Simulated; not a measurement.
# ZnMeEt (C₃H₈Zn): single points with varied inputs

Aim: run ZnMeEt (C₃H₈Zn) under a spread of inputs, and see what each costs and gives.

Method: the settings change from run to run; program: unnamed code, Gaussian basis.

## (1) The relaxed structure

The structure was relaxed beforehand with r2SCAN-D4/def2-SVP.

12 atoms, charge 0, spin multiplicity 1.

Atoms are counted from 1 here; the program's logs count them from 0.

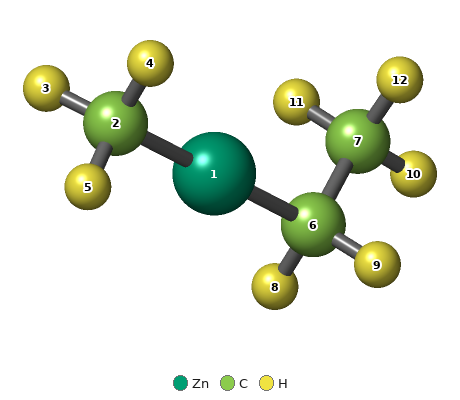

The geometry (zinc teal, carbon green, hydrogen yellow); atoms are numbered from 1 in the order of the file.

## (2) PBE0-DH/def2-mTZVPP

This run has charge -1, multiplicity 2.

in.yaml

```yaml
crystal:
  periodic: [false, false, false]
  atoms:
    - {symbol: Zn, position_ang: [-0.268049, -0.378477, 0.702568]}
    - {symbol: C, position_ang: [-0.275145, -0.403605, 2.639434]}
    - {symbol: H, position_ang: [-0.718293, 0.516233, 3.058110]}
    - {symbol: H, position_ang: [0.745334, -0.490152, 3.050412]}
    - {symbol: H, position_ang: [-0.857946, -1.254208, 3.033207]}
    - {symbol: C, position_ang: [-0.265944, -0.360082, -1.244463]}
    - {symbol: C, position_ang: [0.545894, 0.774222, -1.881202]}
    - {symbol: H, position_ang: [-1.315301, -0.313084, -1.593644]}
    - {symbol: H, position_ang: [0.110187, -1.337903, -1.601774]}
    - {symbol: H, position_ang: [0.516335, 0.741790, -2.985508]}
    - {symbol: H, position_ang: [0.172899, 1.769182, -1.584506]}
    - {symbol: H, position_ang: [1.610027, 0.736063, -1.592634]}
basis:
  gaussian: {orbitals: def2-mTZVPP}
total_charge: -1
magnetization: {spin_polarized: true, initial_magnetization: 1}
hamiltonian: {xc: {name: PBE0-DH}}
scf: {omitted_lower_state_checks: [starts]}
```

Run with:

```console
$ dft run in.yaml --threads 4 --pin off --events-out ev --progress --plain --max-ram 3916MiB
```

What it wrote:

```text
Functional definition: PBE0-DH
  name "PBE0-DH"
  cite "Brémond & Adamo, J. Chem. Phys. 135, 024106 (2011) doi:10.1063/1.3604569"
  cite "Perdew, Burke & Ernzerhof, Phys. Rev. Lett. 77, 3865 (1996) doi:10.1103/PhysRevLett.77.3865"
  parameter a = 1/2
  parameter c = 1/8
  exchange = (1 - a)*pbe_x + a*exact_x
  correlation = (1 - c)*pbe_c + c*(mp2_os + mp2_ss)
these checks for a lower state are left out or cut short: starts
1278 factors; integrals over basis functions are off by at most 1.3e-3 eV
mean field evaluation 1: about -51639.3043 eV, gradient 2.9e1 eV
mean field evaluation 2: about -51639.3758 eV, gradient 2.9e1 eV
mean field evaluation 4: about -51642.8861 eV, gradient 6.0e0 eV
mean field evaluation 8: about -51642.9572 eV, gradient 3.0e-1 eV
mean field evaluation 16: about -51642.9584 eV, gradient 2.8e-3 eV
a density is far from that of the atoms, so the factors are made again for it
1297 factors; integrals over basis functions are off by at most 1.3e-3 eV
mean field evaluation 32: about -51642.9583 eV, gradient 1.1e-6 eV
mean field -51642.95828767 eV, -1897.8437122174 hartree, gradient 1.1e-6 eV, S^2 0.752120; 1 other end points of the search recorded, 0 dependent functions left out
8 core orbitals not correlated: weight in the atoms' cores, before any rotation towards them, 1.000 or more for the frozen orbitals, at most 0.000 for the correlated occupied ones
reference -51642.95831527 eV, -1897.8437132318 hartree; 21, 20 occupied and 101, 102 virtual orbitals, 1297 factors
second order -32.58083089 eV of doubles, -0.00000000 eV of singles
Total energy: -51647.03091913 eV, -1897.9933786632 hartree
Checks for a lower state left out: starts
```

It took 8.5 s on 4 threads of Arm Neoverse V1, shared host.

⟨S²⟩ 0.752.

## (3) revPBE0/6-31G*

Options: D4 dispersion.

in.yaml: that of step 2 with these lines changed.

```diff
@@ -16,6 +16,5 @@
 basis:
-  gaussian: {orbitals: def2-mTZVPP}
-total_charge: -1
-magnetization: {spin_polarized: true, initial_magnetization: 1}
-hamiltonian: {xc: {name: PBE0-DH}}
+  gaussian: {orbitals: "6-31G*"}
+hamiltonian: {xc: {name: revPBE0}, dispersion: d4}
 scf: {omitted_lower_state_checks: [starts]}
+output: {forces: true}
```

Launched as before.

What it wrote, shortened:

```text
Functional definition: revPBE0
  name "revPBE0"
  cite "Zhang & Yang, Phys. Rev. Lett. 80, 890 (1998) doi:10.1103/PhysRevLett.80.890"
  cite "Adamo & Barone, J. Chem. Phys. 110, 6158 (1999) doi:10.1063/1.478522"
  cite "Perdew, Burke & Ernzerhof, Phys. Rev. Lett. 77, 3865 (1996) doi:10.1103/PhysRevLett.77.3865"
[...]
1010 factors; integrals over basis functions are off by at most 1.0e-3 eV
[...]
mean field -51647.50284854 eV, -1898.0107217489 hartree, gradient 5.7e-5 eV, S^2 0.000000; 0 other end points of the search recorded, 0 dependent functions left out
[...]
reference -51647.50288572 eV, -1898.0107231153 hartree; 28, 28 occupied and 69, 69 virtual orbitals, 1010 factors
Total energy: -51647.92921522 eV, -1898.0263904356 hartree
Atom 0 at    -0.268049    -0.378477     0.702568 Å, force     0.015616     0.022671    -0.077364 eV/Å
[...]
Atom 3 at     0.745334    -0.490152     3.050412 Å, force    -0.196084     0.016589    -0.035599 eV/Å
Atom 4 at    -0.857946    -1.254208     3.033207 Å, force     0.112590     0.163890    -0.038913 eV/Å
Atom 5 at    -0.265944    -0.360082    -1.244463 Å, force    -0.159020    -0.223331     0.268133 eV/Å
Atom 6 at     0.545894     0.774222    -1.881202 Å, force     0.104939     0.146630    -0.108870 eV/Å
Atom 7 at    -1.315301    -0.313084    -1.593644 Å, force     0.225005     0.017792     0.016433 eV/Å
Atom 8 at     0.110187    -1.337903    -1.601774 Å, force    -0.054678     0.218780     0.017941 eV/Å
Atom 9 at     0.516335     0.741790    -2.985508 Å, force     0.001432     0.000511     0.192071 eV/Å
Atom 10 at     0.172899     1.769182    -1.584506 Å, force     0.049122    -0.180033    -0.039976 eV/Å
Atom 11 at     1.610027     0.736063    -1.592634 Å, force    -0.186703    -0.010618    -0.038639 eV/Å
Dipole moment:    -0.012141    -0.016965     0.004951 e Å
Checks for a lower state left out: starts
```

It took 1.6 s on 4 threads of Arm Neoverse V1, shared host.

Largest force 0.383 eV/Å, dipole 0.10 D.

## (4) PBE0-DH/cc-pVDZ

Options: multiplicity 3, atoms shaken by 0.15 Å.

in.yaml

```yaml
crystal:
  periodic: [false, false, false]
  atoms:
    - {symbol: Zn, position_ang: [-0.149780, -0.508283, 0.558204]}
    - {symbol: C, position_ang: [-0.196783, -0.593613, 2.598950]}
    - {symbol: H, position_ang: [-0.721919, 0.644129, 3.066475]}
    - {symbol: H, position_ang: [0.852184, -0.555103, 3.057585]}
    - {symbol: H, position_ang: [-0.952884, -1.406020, 2.920126]}
    - {symbol: C, position_ang: [0.033886, -0.435031, -1.063593]}
    - {symbol: C, position_ang: [0.612090, 0.487340, -1.879780]}
    - {symbol: H, position_ang: [-1.266868, -0.377988, -1.411666]}
    - {symbol: H, position_ang: [0.143197, -1.286565, -1.419657]}
    - {symbol: H, position_ang: [0.606458, 0.607766, -3.087465]}
    - {symbol: H, position_ang: [-0.029956, 1.577863, -1.664084]}
    - {symbol: H, position_ang: [1.605068, 0.961598, -1.522011]}
basis:
  gaussian: {orbitals: cc-pVDZ}
magnetization: {spin_polarized: true, initial_magnetization: 2}
hamiltonian: {xc: {name: PBE0-DH}}
scf: {omitted_lower_state_checks: [starts]}
output: {forces: true}
```

The command is unchanged.

What it wrote, shortened:

```text
Functional definition: PBE0-DH
  name "PBE0-DH"
  cite "Brémond & Adamo, J. Chem. Phys. 135, 024106 (2011) doi:10.1063/1.3604569"
  cite "Perdew, Burke & Ernzerhof, Phys. Rev. Lett. 77, 3865 (1996) doi:10.1103/PhysRevLett.77.3865"
[...]
1220 factors; integrals over basis functions are off by at most 1.3e-3 eV
[...]
mean field -51634.54534937 eV, -1897.5345424374 hartree, gradient 8.1e-6 eV, S^2 2.012242; 0 other end points of the search recorded, 0 dependent functions left out
8 core orbitals not correlated: weight in the atoms' cores, before any rotation towards them, 1.000 or more for the frozen orbitals, at most 0.000 for the correlated occupied ones
reference -51634.54538188 eV, -1897.5345436320 hartree; 21, 19 occupied and 96, 98 virtual orbitals, 1220 factors
second order -36.47202651 eV of doubles, -0.00000000 eV of singles
[...]
Atom 3 at     0.852184    -0.555103     3.057585 Å, force    -1.007687    -0.790942    -0.925096 eV/Å
Atom 4 at    -0.952884    -1.406020     2.920126 Å, force     1.467952     0.984123    -1.125519 eV/Å
Atom 5 at     0.033886    -0.435031    -1.063593 Å, force    -6.241331     5.121660    -5.609216 eV/Å
Atom 6 at     0.612090     0.487340    -1.879780 Å, force     2.221091    11.119921    -3.732012 eV/Å
Atom 7 at    -1.266868    -0.377988    -1.411666 Å, force     3.179249    -0.232640     1.702231 eV/Å
Atom 8 at     0.143197    -1.286565    -1.419657 Å, force     1.600315    -9.294459    -2.596179 eV/Å
Atom 9 at     0.606458     0.607766    -3.087465 Å, force     0.005432    -1.391683     2.658556 eV/Å
Atom 10 at    -0.029956     1.577863    -1.664084 Å, force     1.651970    -2.574593    -0.750307 eV/Å
Atom 11 at     1.605068     0.961598    -1.522011 Å, force    -0.822330    -1.331481    -0.789744 eV/Å
Dipole moment:     0.289921     0.562646     0.062022 e Å
Checks for a lower state left out: starts
```

It took 18 s on 4 threads of Arm Neoverse V1, shared host; peak memory 0.83 GiB.

Largest force 11.938 eV/Å, dipole 3.05 D, ⟨S²⟩ 2.012.

## (5) wB97M-V/def2-mTZVPP

Options: atoms shaken by 0.03 Å, density fitting with def2-universal-jkfit.

in.yaml

```yaml
crystal:
  periodic: [false, false, false]
  atoms:
    - {symbol: Zn, position_ang: [-0.266962, -0.406026, 0.713763]}
    - {symbol: C, position_ang: [-0.308750, -0.413269, 2.719392]}
    - {symbol: H, position_ang: [-0.705786, 0.469592, 3.076589]}
    - {symbol: H, position_ang: [0.755143, -0.482290, 3.107287]}
    - {symbol: H, position_ang: [-0.888972, -1.241509, 3.041259]}
    - {symbol: C, position_ang: [-0.286561, -0.336569, -1.294580]}
    - {symbol: C, position_ang: [0.551338, 0.760015, -1.863854]}
    - {symbol: H, position_ang: [-1.343615, -0.342544, -1.592677]}
    - {symbol: H, position_ang: [0.123155, -1.366620, -1.604512]}
    - {symbol: H, position_ang: [0.517655, 0.735588, -2.963256]}
    - {symbol: H, position_ang: [0.148595, 1.780610, -1.599026]}
    - {symbol: H, position_ang: [1.598835, 0.765368, -1.589519]}
basis:
  gaussian: {orbitals: def2-mTZVPP, fitting: {mean_field: def2-universal-jkfit}}
hamiltonian: {xc: {name: wB97M-V}}
scf: {omitted_lower_state_checks: [starts]}
output: {forces: true}
```

The command is unchanged.

What it wrote, shortened:

```text
Functional definition: wB97M-V
  name "wB97M-V"
  cite "Mardirossian & Head-Gordon, J. Chem. Phys. 144, 214110 (2016) doi:10.1063/1.4952647"
  cite "Becke, J. Chem. Phys. 107, 8554 (1997) doi:10.1063/1.475007"
  cite "Vydrov & Van Voorhis, J. Chem. Phys. 133, 244103 (2010) doi:10.1063/1.3521275"
  # Of w^i u^j: cxij and so on, Table III.
[...]
  gx(w, u) = 1 - cx + cx01*u + cx10*w
  gss(w, u) = css00 + css04*u^4 + css10*w + css20*w^2 + css43*w^4*u^3
  gos(w, u) = cos00 + cos10*w + (cos20 + cos21*u)*w^2 + (cos60 + cos61*u)*w^6
[...]
      + integral(e_c_pw_mod_opposite_spin*gos(b97_w_opposite, b97_u_opposite)) + vv10(b, c)
[...]
633 factors; integrals over basis functions are off by at most 2.5e-1 eV
633 factors; integrals over basis functions are off by at most 3.5e-7 eV
[...]
Atom 3 at     0.755143    -0.482290     3.107287 Å, force    -1.234078    -0.126777    -0.335802 eV/Å
Atom 4 at    -0.888972    -1.241509     3.041259 Å, force    -0.438561    -0.818948     0.531015 eV/Å
Atom 5 at    -0.286561    -0.336569    -1.294580 Å, force     0.254493    -2.532291     1.278311 eV/Å
Atom 6 at     0.551338     0.760015    -1.863854 Å, force    -0.679710     1.898759    -1.039312 eV/Å
Atom 7 at    -1.343615    -0.342544    -1.592677 Å, force     0.305806     0.273714    -0.219742 eV/Å
Atom 8 at     0.123155    -1.366620    -1.604512 Å, force    -0.563870     1.377685     0.242479 eV/Å
Atom 9 at     0.517655     0.735588    -2.963256 Å, force     0.153659     0.049810     0.091496 eV/Å
Atom 10 at     0.148595     1.780610    -1.599026 Å, force     0.391008    -0.915308    -0.122073 eV/Å
Atom 11 at     1.598835     0.765368    -1.589519 Å, force     0.204930    -0.240980     0.266412 eV/Å
Dipole moment:    -0.000716    -0.026891    -0.023153 e Å
Checks for a lower state left out: starts
```

Wall time 5.5 s (4 threads of Arm Neoverse V1, shared host).

Largest force 3.339 eV/Å, dipole 0.17 D.

## (6) All runs side by side

```csv
level,charge,multiplicity,geometry,functions,energy (eV),time
PBE0-DH/def2-mTZVPP,-1,2,relaxed,130,-51647.031,8.5 s
revPBE0/6-31G*,0,1,relaxed,97,-51647.929,1.6 s
PBE0-DH/cc-pVDZ,0,3,shaken,125,-51639.104,18 s
wB97M-V/def2-mTZVPP,0,1,shaken,130,-51656.993,5.5 s
```

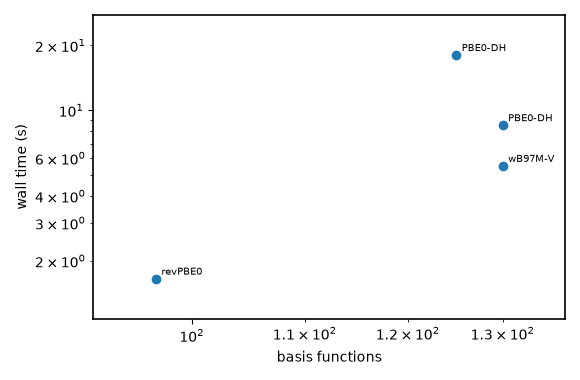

Wall time against the number of basis functions (shared host).

## (7) What came out

| quantity | value |
| --- | --- |
| runs | 4 |
| quickest | revPBE0/6-31G*, 1.6 s |
| slowest | PBE0-DH/cc-pVDZ, 18 s |

What this shows: The runs differ in state or geometry as well as level, so their energies can't be set against each other. Run time spans a factor of 11, from revPBE0/6-31G* to PBE0-DH/cc-pVDZ. The jobs differ in tasks and options as well as level. At the r2SCAN-D4/def2-SVP geometry and in the same state, the sound runs without point charges leave forces up to 0.38 eV/Å (revPBE0/6-31G*), against 3.3 eV/Å where the atoms were moved.
